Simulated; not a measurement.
# Charge trapping in a frame of ionic liquid MMIM+ triflate with Li salt from 300 K (129 atoms)

Does an extra electron or hole in a frame of ionic liquid MMIM+ triflate with Li salt from 300 K (129 atoms) stay spread out, or do the atoms trap it?

Program: an electronic-structure code. Level of theory: Kohn-Sham DFT, PBE+D3(BJ), PAW (set soft_2), plane waves. Results are calculated unless marked as measured.

### Step 1. The structure

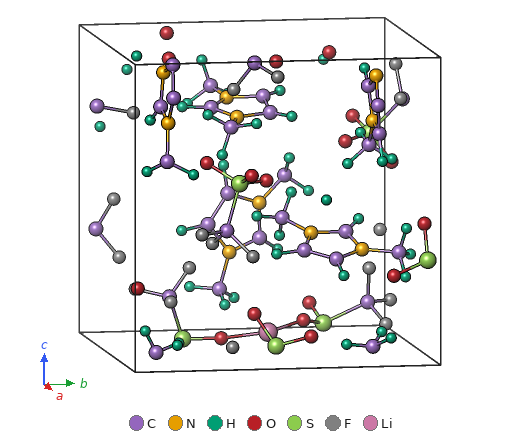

The starting structure, seen slightly off an axis (carbon purple, nitrogen orange, hydrogen teal, oxygen red, sulfur green, fluorine grey, lithium pink). Bonds to atoms that aren't drawn are left out. Some periodic images of atoms are drawn too.

The cell holds 129 atoms: 31 C, 10 N, 45 H, 18 O, 6 S, 18 F and 1 Li. Cell: a = 11.596 Å, b = 11.596 Å, c = 11.596 Å, α = 90.0°, β = 90.0°, γ = 90.0°. 5 MMIM+, 6 triflate, 1 Li+ placed at random, at 1.48 g/cm³; overlaps pushed apart, then 10 ps at 700 K with Joung-Cheatham ions (J. Phys. Chem. B 112, 9020 (2008)); MMFF94 bonds, angles, torsions, charges and radii (Halgren, J. Comput. Chem. 17, 490 (1996)) in harmonic and 12-6 forms; charges of ions scaled by 0.8. Snapshot after 30 ps at 300 K and fixed volume.

What the set-up can't give: The network of contacts between molecules at the start is that of the classical potential that made the cell, and needn't be the one that DFT or experiment would give. Only the Γ point is sampled, in a cell whose shortest periodic width is 12 Å. The liquid is relaxed first, so the results are those of a frozen frame at zero temperature.

### Step 2. Single point at the start

A single point comes first, to see the forces before anything moves.

The input, input.yaml:

```yaml
crystal:
  lattice:
    - [11.59625, 0.0, 0.0]
    - [0.0, 11.59625, 0.0]
    - [0.0, 0.0, 11.59625]
  atoms:
    - { symbol: C, position: [0.68968, 0.82253, 0.68086] }
    - { symbol: "N", position: [0.77977, 0.8186, 0.77002] }
    - { symbol: C, position: [0.89737, 0.8178, 0.74296] }
    - { symbol: C, position: [0.9557, 0.80336, 0.84274] }
    - { symbol: "N", position: [0.87198, 0.8121, 0.92867] }
    - { symbol: C, position: [0.89854, 0.797, 0.05281] }
    - { symbol: C, position: [0.76481, 0.80639, 0.88215] }
    - { symbol: H, position: [0.70762, 0.7494, 0.62298] }
    - { symbol: H, position: [0.69517, 0.8966, 0.63348] }
    - { symbol: H, position: [0.60555, 0.80958, 0.70978] }
    - { symbol: H, position: [0.93396, 0.82123, 0.65794] }
    - { symbol: H, position: [0.04266, 0.79167, 0.8751] }
    - { symbol: H, position: [0.90838, 0.70932, 0.06261] }
    - { symbol: H, position: [0.82781, 0.83865, 0.09024] }
    - { symbol: H, position: [0.97543, 0.84275, 0.08904] }
    - { symbol: H, position: [0.68256, 0.80906, 0.92902] }
    - { symbol: C, position: [0.48715, 0.40768, 0.72098] }
    - { symbol: "N", position: [0.37193, 0.4481, 0.73802] }
    - { symbol: C, position: [0.33824, 0.56318, 0.74604] }
    - { symbol: C, position: [0.22745, 0.56044, 0.78495] }
    - { symbol: "N", position: [0.19274, 0.44712, 0.77924] }
    - { symbol: C, position: [0.07684, 0.41556, 0.80268] }
    - { symbol: C, position: [0.28659, 0.37888, 0.75981] }
    - { symbol: H, position: [0.49708, 0.33018, 0.76441] }
    - { symbol: H, position: [0.54639, 0.48043, 0.73851] }
    - { symbol: H, position: [0.49536, 0.37722, 0.63287] }
    - { symbol: H, position: [0.40652, 0.62134, 0.74081] }
    - { symbol: H, position: [0.16195, 0.62753, 0.79263] }
    - { symbol: H, position: [0.06811, 0.38853, 0.88549] }
    - { symbol: H, position: [0.05783, 0.34289, 0.74427] }
    - { symbol: H, position: [0.02117, 0.48229, 0.7688] }
    - { symbol: H, position: [0.28337, 0.2848, 0.76403] }
    [... 91 atom lines left out ...]
    - { symbol: O, position: [0.36019, 0.39869, 0.01878] }
    - { symbol: C, position: [0.37721, 0.22569, 0.15982] }
    - { symbol: F, position: [0.33707, 0.12158, 0.18212] }
    - { symbol: F, position: [0.34907, 0.29643, 0.24848] }
    - { symbol: F, position: [0.49182, 0.20908, 0.15808] }
    - { symbol: Li, position: [0.44565, 0.53657, 0.04637] }
kpoints:
  mp_grid: { grid: [1, 1, 1] }
hamiltonian:
  xc: pbe
  dispersion: d3bj
scf:
  occupations: { method: gaussian, width: 0.05 }
output:
  forces: true
```

The run is started by

```console
dft run input.yaml --threads 4 --pin off --max-ram 8192MiB --backend cpu --events-out ev --progress --plain --runs-dir out
```

Numbers of over 12 decimals in the logs are rounded to 6 here.

Log:

```text
[...]
Pseudopotentials: kind: paw
Pseudopotential: C, paw, valence charge 4, recommended cutoff 420 eV (normal), C.paw
Pseudopotential: N, paw, valence charge 5, recommended cutoff 420 eV (normal), N.paw
Pseudopotential: H, paw, valence charge 1, recommended cutoff 420 eV (normal), H.paw
Pseudopotential: O, paw, valence charge 6, recommended cutoff 420 eV (normal), O.paw
Pseudopotential: S, paw, valence charge 6, recommended cutoff 420 eV (normal), S.paw
Pseudopotential: F, paw, valence charge 7, recommended cutoff 420 eV (normal), F.paw
Pseudopotential: Li, paw, valence charge 3, recommended cutoff 420 eV (normal), Li.paw
[... 5 lines on functional and potentials left out ...]
Crystal: 129 atoms, lattice volume = 1559.383 Å³
Basis set: ecut = 420 eV, 30551 PW (Γ), exchange–correlation on 160×160×160 points (8 copies of the dense FFT grid, shifted against one another)
Bands: 375, of which v1, the nominal top of the filled ones, is band 246 counted from 1 (245 counted from 0)
Symmetry: 1 space group operations
Space group: P1 (ITA 1), of the structure as read, at distance tolerance 1.2e-4 Å
k-points: 1
[... 15 lines on functional and potentials left out ...]
Initial density: superposition of atomic densities (neutral atoms: chi_scale 0, normalization atom), corrected by the library's trained network
Initial wavefunctions: pseudopotential atomic-orbital guess
[...]
SCF iter   1: F=—  HF=-42703.041528 eV  |F-HF|=—  |Δ(HF+E_count)|=         —  Δρ=6.27e-3  dr2=7.30e-1  ethr=1.77e-3  ⟨swp⟩=5.0  Hψ=1612  notcnv=0  defer=108
preconditioner: auto → Resta (q_TF=auto, 2.251 Å⁻¹)  ε∞=2.6  [insulator: Δε(μ)=3.941 eV  Ē_g=15.753 eV  σ=0.050 eV  W_gap=1.00  n_scr=304 (ndim 8)  ℏωp=20.0 eV  f_vac=0.274  D(μ)=0.00/eV (n_scr^D=0)  ε∞_Penn≈2.6]
SCF iter   2: F=—  HF=-42702.851355 eV  |F-HF|=—  |Δ(HF+E_count)|=   1.90e-1  Δρ=3.02e-3  dr2=1.52e-1  ethr=1.48e-4  ⟨swp⟩=2.0  Hψ=637  notcnv=0  defer=124
SCF iter   3: F=—  HF=-42702.848152 eV  |F-HF|=—  |Δ(HF+E_count)|=   3.20e-3  Δρ=1.41e-3  dr2=4.45e-2  ethr=3.09e-5  ⟨swp⟩=2.0  Hψ=479  notcnv=0  defer=34
automatic band count: iteration 3 solves 285 bands in place of 375: the levels show a gap, and the empty bands left out lie too high to hold charge; the band table lists the bands solved (type scf.n_extra_bands for more)
SCF iter   4: F=—  HF=-42702.841203 eV  |F-HF|=—  |Δ(HF+E_count)|=   6.95e-3  Δρ=5.02e-4  dr2=5.67e-3  ethr=9.04e-6  ⟨swp⟩=2.0  Hψ=473  notcnv=0  defer=34
SCF iter   5: F=—  HF=-42702.840219 eV  |F-HF|=—  |Δ(HF+E_count)|=   9.84e-4  Δρ=3.18e-4  dr2=1.62e-3  ethr=1.15e-6  ⟨swp⟩=2.0  Hψ=550  notcnv=0  defer=34
[...]
SCF iter  10: F=—  HF=-42702.839856 eV  |F-HF|=—  |Δ(HF+E_count)|=   1.79e-7  Δρ=2.86e-6  dr2=1.26e-7  ethr=1.13e-10  ⟨swp⟩=2.0  Hψ=478  notcnv=0  defer=34
SCF iter  11: F=-42702.839856 eV  HF=-42702.839856 eV  |F-HF|=1.54e-9  |Δ(HF+E_count)|=   1.14e-8  Δρ=8.99e-7  dr2=1.31e-8  ethr=2.03e-11  ⟨swp⟩=4.0  Hψ=976  notcnv=0
SCF 1 converged in 11 iterations: F = -42702.839856 eV  dr2 = 1.31e-8
[...]
SCF converged after 11 iterations
Free energy (F): -42702.839856 eV
Harris-Foulkes:  -42702.839856 eV  (|F-HF|=1.54e-9)
Internal energy: -42702.839856 eV  (E = F + TS)
E sigma→0 (E₀):  -42702.839856 eV
Fermi energy:    2.227742 eV
--- Per-component energies (eV) ---
[...]
Σ components = -42702.839856   (vs F -42702.839856, Δ=0.00e0)
--- Forces (eV/Å), atoms counted from 1 ---
  atom   1  C      1.76515100    -2.81475873     0.21327610
  atom   2  N     -0.17016345    -0.07198517    -1.90070121
  atom   3  C     -0.04786425    -0.53241281    -0.36672888
  atom   4  C     -0.86468419     0.82671310     1.71907788
[...]
atom 129  Li    -0.33307403    -0.29003605    -0.17255991
  max |Σ_I F_I| component: 8.11e-5 eV/Å
```

Wall time 16 s (4 threads of AMD EPYC 7R13 (Zen 3), shared host); peak memory 2 GiB.

The r.m.s. force at the start is 0.99 eV/Å.

### Step 3. Relaxation

With the cell held, the atoms are moved downhill towards a nearby minimum.

The input, input.yaml:

```yaml
crystal:
  lattice:
    - [11.59625, 0.0, 0.0]
    - [0.0, 11.59625, 0.0]
    - [0.0, 0.0, 11.59625]
  atoms:
    [... the 129 atom lines of step 2 ...]
kpoints:
  mp_grid: { grid: [1, 1, 1] }
hamiltonian:
  xc: pbe
  dispersion: d3bj
scf:
  occupations: { method: gaussian, width: 0.05 }
output:
  forces: true
relax:
  f_tol: 0.06
  max_steps: 150
```

Log:

```text
[...]
Crystal: 129 atoms, lattice volume = 1559.383 Å³
Basis set: ecut = 420 eV, 30551 PW (Γ), exchange–correlation on 160×160×160 points (8 copies of the dense FFT grid, shifted against one another)
Bands: 375, of which v1, the nominal top of the filled ones, is band 246 counted from 1 (245 counted from 0)
Symmetry: 1 space group operations
[...]
k-points: 1
[...]
SCF iter   1: F=—  HF=-42703.041527 eV  |F-HF|=—  |Δ(HF+E_count)|=         —  Δρ=6.27e-3  dr2=7.30e-1  ethr=1.77e-3  ⟨swp⟩=5.0  Hψ=1612  notcnv=0  defer=108
[...]
SCF iter   6: F=—  HF=-42702.839845 eV  |F-HF|=—  |Δ(HF+E_count)|=   3.35e-4  Δρ=1.01e-4  dr2=1.57e-4  ethr=3.44e-7  ⟨swp⟩=2.0  Hψ=473  notcnv=0  defer=124
SCF iter   7: F=-42702.839845 eV  HF=-42702.839853 eV  |F-HF|=8.81e-6  |Δ(HF+E_count)|=   8.75e-6  Δρ=3.99e-5  dr2=2.69e-5  ethr=1.83e-8  ⟨swp⟩=2.0  Hψ=1098  notcnv=0
SCF 1 converged in 7 iterations: F = -42702.839845 eV  dr2 = 2.69e-5
[...]
relax step   1: F+E_penalty+E_count = -42702.83984454 eV  Δ(F+E_penalty+E_count) = +0.000e0 eV  max|allowed force component| = 3.682e0 eV/Å  Δτ_max = 0.0000 Å  (7 SCF iters, dr2 threshold 9.00e-5 eV, accepted)
[...]
relax step   2: F+E_penalty+E_count = -42707.44478942 eV  Δ(F+E_penalty+E_count) = -4.605e0 eV  max|allowed force component| = 1.595e0 eV/Å  Δτ_max = 0.1926 Å  (7 SCF iters, dr2 threshold 1.00e-4 eV, accepted)
[...]
relax step   3: F+E_penalty+E_count = -42708.82060642 eV  Δ(F+E_penalty+E_count) = -1.376e0 eV  max|allowed force component| = 6.342e-1 eV/Å  Δτ_max = 0.1947 Å  (7 SCF iters, dr2 threshold 1.00e-4 eV, accepted)
relax step   4: F+E_penalty+E_count = -42709.19247255 eV  Δ(F+E_penalty+E_count) = -3.719e-1 eV  max|allowed force component| = 3.580e-1 eV/Å  Δτ_max = 0.1922 Å  (7 SCF iters, dr2 threshold 6.36e-5 eV, accepted)
relax step   5: F+E_penalty+E_count = -42709.41300543 eV  Δ(F+E_penalty+E_count) = -2.205e-1 eV  max|allowed force component| = 3.137e-1 eV/Å  Δτ_max = 0.1968 Å  (7 SCF iters, dr2 threshold 2.03e-5 eV, accepted)
relax step   6: F+E_penalty+E_count = -42709.56530615 eV  Δ(F+E_penalty+E_count) = -1.523e-1 eV  max|allowed force component| = 3.437e-1 eV/Å  Δτ_max = 0.1922 Å  (7 SCF iters, dr2 threshold 3.14e-5 eV, accepted)
relax step   7: F+E_penalty+E_count = -42709.71131434 eV  Δ(F+E_penalty+E_count) = -1.460e-1 eV  max|allowed force component| = 5.369e-1 eV/Å  Δτ_max = 0.1934 Å  (7 SCF iters, dr2 threshold 9.07e-5 eV, accepted)
relax step   8: F+E_penalty+E_count = -42709.80145251 eV  Δ(F+E_penalty+E_count) = -9.014e-2 eV  max|allowed force component| = 4.771e-1 eV/Å  Δτ_max = 0.1950 Å  (7 SCF iters, dr2 threshold 1.00e-4 eV, accepted)
relax step   9: F+E_penalty+E_count = -42709.86629818 eV  Δ(F+E_penalty+E_count) = -6.485e-2 eV  max|allowed force component| = 2.793e-1 eV/Å  Δτ_max = 0.1952 Å  (7 SCF iters, dr2 threshold 1.00e-4 eV, accepted)
relax step  10: F+E_penalty+E_count = -42709.91764654 eV  Δ(F+E_penalty+E_count) = -5.135e-2 eV  max|allowed force component| = 3.088e-1 eV/Å  Δτ_max = 0.1322 Å  (7 SCF iters, dr2 threshold 2.68e-5 eV, accepted)
relax step  11: F+E_penalty+E_count = -42709.96143564 eV  Δ(F+E_penalty+E_count) = -4.379e-2 eV  max|allowed force component| = 3.873e-1 eV/Å  Δτ_max = 0.1923 Å  (7 SCF iters, dr2 threshold 3.27e-5 eV, accepted)
relax step  12: F+E_penalty+E_count = -42710.00203582 eV  Δ(F+E_penalty+E_count) = -4.060e-2 eV  max|allowed force component| = 3.221e-1 eV/Å  Δτ_max = 0.1826 Å  (6 SCF iters, dr2 threshold 1.00e-4 eV, accepted)
relax step  13: F+E_penalty+E_count = -42710.04559808 eV  Δ(F+E_penalty+E_count) = -4.356e-2 eV  max|allowed force component| = 3.561e-1 eV/Å  Δτ_max = 0.1950 Å  (7 SCF iters, dr2 threshold 7.18e-5 eV, accepted)
relax step  14: F+E_penalty+E_count = -42710.08219067 eV  Δ(F+E_penalty+E_count) = -3.659e-2 eV  max|allowed force component| = 5.144e-1 eV/Å  Δτ_max = 0.1948 Å  (6 SCF iters, dr2 threshold 8.77e-5 eV, accepted)
relax step  15: F+E_penalty+E_count = -42710.11205306 eV  Δ(F+E_penalty+E_count) = -2.986e-2 eV  max|allowed force component| = 6.655e-1 eV/Å  Δτ_max = 0.1914 Å  (6 SCF iters, dr2 threshold 1.00e-4 eV, accepted)
relax step  16: F+E_penalty+E_count = -42710.14425582 eV  Δ(F+E_penalty+E_count) = -3.220e-2 eV  max|allowed force component| = 6.426e-1 eV/Å  Δτ_max = 0.1519 Å  (6 SCF iters, dr2 threshold 1.00e-4 eV, accepted)
relax step  17: F+E_penalty+E_count = -42710.17509953 eV  Δ(F+E_penalty+E_count) = -3.084e-2 eV  max|allowed force component| = 5.261e-1 eV/Å  Δτ_max = 0.1588 Å  (6 SCF iters, dr2 threshold 1.00e-4 eV, accepted)
relax step  18: F+E_penalty+E_count = -42710.20447229 eV  Δ(F+E_penalty+E_count) = -2.937e-2 eV  max|allowed force component| = 4.770e-1 eV/Å  Δτ_max = 0.1950 Å  (6 SCF iters, dr2 threshold 1.00e-4 eV, accepted)
relax step  19: F+E_penalty+E_count = -42710.22915239 eV  Δ(F+E_penalty+E_count) = -2.468e-2 eV  max|allowed force component| = 4.588e-1 eV/Å  Δτ_max = 0.1984 Å  (6 SCF iters, dr2 threshold 1.00e-4 eV, accepted)
relax step  20: F+E_penalty+E_count = -42710.25138799 eV  Δ(F+E_penalty+E_count) = -2.224e-2 eV  max|allowed force component| = 2.940e-1 eV/Å  Δτ_max = 0.1279 Å  (6 SCF iters, dr2 threshold 1.00e-4 eV, accepted)
relax step  21: F+E_penalty+E_count = -42710.27804091 eV  Δ(F+E_penalty+E_count) = -2.665e-2 eV  max|allowed force component| = 3.281e-1 eV/Å  Δτ_max = 0.1931 Å  (7 SCF iters, dr2 threshold 3.55e-5 eV, accepted)
relax step  22: F+E_penalty+E_count = -42710.29249921 eV  Δ(F+E_penalty+E_count) = -1.446e-2 eV  max|allowed force component| = 3.928e-1 eV/Å  Δτ_max = 0.1235 Å  (6 SCF iters, dr2 threshold 4.42e-5 eV, accepted)
relax step  23: F+E_penalty+E_count = -42710.31084785 eV  Δ(F+E_penalty+E_count) = -1.835e-2 eV  max|allowed force component| = 4.899e-1 eV/Å  Δτ_max = 0.1365 Å  (6 SCF iters, dr2 threshold 1.00e-4 eV, accepted)
relax step  24: F+E_penalty+E_count = -42710.32745840 eV  Δ(F+E_penalty+E_count) = -1.661e-2 eV  max|allowed force component| = 5.400e-1 eV/Å  Δτ_max = 0.1315 Å  (6 SCF iters, dr2 threshold 1.00e-4 eV, accepted)
[...]
relax step  42: F+E_penalty+E_count = -42710.52705160 eV  Δ(F+E_penalty+E_count) = -1.105e-2 eV  max|allowed force component| = 2.179e-1 eV/Å  Δτ_max = 0.1524 Å  (6 SCF iters, dr2 threshold 8.20e-5 eV, accepted)
relax step  43: F+E_penalty+E_count = -42710.53671576 eV  Δ(F+E_penalty+E_count) = -9.664e-3 eV  max|allowed force component| = 2.308e-1 eV/Å  Δτ_max = 0.1987 Å  (7 SCF iters, dr2 threshold 2.20e-5 eV, accepted)
relax step  44: F+E_penalty+E_count = -42710.54055947 eV  Δ(F+E_penalty+E_count) = -3.844e-3 eV  max|allowed force component| = 3.494e-1 eV/Å  Δτ_max = 0.1862 Å  (6 SCF iters, dr2 threshold 2.47e-5 eV, accepted)
relax step  45: F+E_penalty+E_count = -42710.54917458 eV  Δ(F+E_penalty+E_count) = -8.615e-3 eV  max|allowed force component| = 1.836e-1 eV/Å  Δτ_max = 0.0261 Å  (5 SCF iters, dr2 threshold 1.00e-4 eV, accepted)
relax step  46: F+E_penalty+E_count = -42710.55588718 eV  Δ(F+E_penalty+E_count) = -6.713e-3 eV  max|allowed force component| = 1.291e-1 eV/Å  Δτ_max = 0.0504 Å  (6 SCF iters, dr2 threshold 9.31e-6 eV, accepted)
relax step  47: F+E_penalty+E_count = -42710.56280243 eV  Δ(F+E_penalty+E_count) = -6.915e-3 eV  max|allowed force component| = 9.656e-2 eV/Å  Δτ_max = 0.1113 Å  (7 SCF iters, dr2 threshold 4.60e-6 eV, accepted)
relax step  48: F+E_penalty+E_count = -42710.56590096 eV  Δ(F+E_penalty+E_count) = -3.099e-3 eV  max|allowed force component| = 2.158e-1 eV/Å  Δτ_max = 0.1973 Å  (8 SCF iters, dr2 threshold 4.61e-6 eV, accepted)
relax step  49: F+E_penalty+E_count = -42710.57044123 eV  Δ(F+E_penalty+E_count) = -4.540e-3 eV  max|allowed force component| = 9.726e-2 eV/Å  Δτ_max = 0.0514 Å  (5 SCF iters, dr2 threshold 2.61e-5 eV, accepted)
relax step  50: F+E_penalty+E_count = -42710.57329314 eV  Δ(F+E_penalty+E_count) = -2.852e-3 eV  max|allowed force component| = 5.159e-2 eV/Å  Δτ_max = 0.0521 Å  (9 SCF iters, accepted)
relax step  51: F+E_penalty+E_count = -42710.57644855 eV  Δ(F+E_penalty+E_count) = -3.155e-3 eV  max|allowed force component| = 6.178e-2 eV/Å  Δτ_max = 0.1220 Å  (10 SCF iters, accepted)
[...]
relax step  52: F+E_penalty+E_count = -42710.57790845 eV  Δ(F+E_penalty+E_count) = -1.460e-3 eV  max|allowed force component| = 4.602e-2 eV/Å  Δτ_max = 0.0955 Å  (9 SCF iters, accepted)
SCF converged after 9 iterations
Free energy (F): -42710.577908 eV
[...]
Internal energy: -42710.577908 eV  (E = F + TS)
E sigma→0 (E₀):  -42710.577908 eV
Fermi energy:    1.935304 eV
[...]
Σ components = -42710.577908   (vs F -42710.577908, Δ=0.00e0)
--- Forces (eV/Å), atoms counted from 1 ---
  atom   1  C     -0.00515215    -0.00340480    -0.00861208
  atom   2  N     -0.00053782    -0.01620833    -0.01203656
  atom   3  C     -0.00638826     0.03229561     0.00065215
  atom   4  C      0.01535080    -0.02363306     0.00535515
[...]
atom 129  Li     0.00230573     0.00435464    -0.00228584
  max |Σ_I F_I| component: 2.14e-4 eV/Å
--- Relaxed structure (52 steps of the walk, 52 accepted, 0 SCFs on fresh bases) ---
  F+E_penalty+E_count = -42710.57790845 eV   max|allowed force component| = 4.602e-2 eV/Å
  atoms:
    - { symbol: C, position: [0.739661, 0.793876, 0.639324] }
    - { symbol: N, position: [0.831973, 0.810925, 0.723834] }
    - { symbol: C, position: [0.935117, 0.866931, 0.702980] }
    - { symbol: C, position: [0.996996, 0.863617, 0.803345] }
[...]
- { symbol: Li, position: [0.456278, 0.519868, 0.069421] }
```

The job ended after 7.3 min (4 threads; peak memory 2 GiB; 26 min of CPU time).

The relaxation converged after 52 steps, 7.74 eV below its start, with a largest force component of 0.046 eV/Å.

[end of part 1 of 4]

[Logs are printed without paths, hosts, clocks, repeated set-up lines and the standing remarks that a program may print on its own settings, such as how far it seeks lower states.]

[Hosts, paths, dates, database ids (printed as entryN), source tags and the programs' standing remarks are cut or masked in the printed files.]

[The MMFF94 radii named for the starting cell were scaled by 0.96; in molecules described by MMFF94, hydrogen bound to N, O or S took a small fixed 12-6 site in their place.]
